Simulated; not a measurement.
**Al³⁺ in [Ne]: an all-electron calculation**

What are the levels of the aluminium ion Al3+, how large are its shells, and how does its energy divide?

Program: a radial shooting solver on a logarithmic mesh, Libxc functionals. Level of theory: non-relativistic Kohn-Sham, AM05, spin-polarised, spherical densities, point nucleus. These are calculated values, not measurements, unless marked.

## Step 1: Starting point

| Property | Result |
| --- | --- |
| element | aluminium (Z = 13) |
| charge | +3 |
| electrons | 10 |
| configuration | [Ne] |

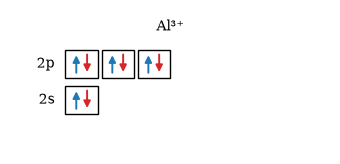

The shells outside the core, filled by Hund's rule for the drawing.

## Step 2: Self-consistent calculation

Settings of this run:

```text
Z 13
configuration [Ne]
relativity non-relativistic
functional am05,am05
spin polarised
nucleus point
```

Command:

```console
python run_ks.py task.json out
```

All runs below come from this command, one after another.

**Question.** What will this run give?

As calculated:

```
                        quantity                    value
                    total energy       -239.47551 hartree
exchange-correlation share of it                   7.04 %
                            −T/E                   0.9978
          highest occupied level           2p, -103.94 eV
    most extended occupied level  2s up, <r> = 0.626 bohr
 radius at density 0.001 e/bohr³                1.98 bohr
    maxima of the radial density                        2
         ionisation energy, NIST         119.99 (exp.) eV
```

2 principal shells are occupied and 2 maxima appear in the radial density. −T/E = 0.9978, near the virial value of 1. Minus the highest eigenvalue, 103.94 eV, is 87 % of the tabulated ionisation energy (119.99 eV); the potential of a semilocal functional falls off too fast, so its top eigenvalue is too shallow. 

**Sources of the measured values.**

NIST reports: ionisation energy of Al³⁺ 119.992 eV.

Cost: the run behind this took 0.08 s of wall time on one thread (processor not recorded).
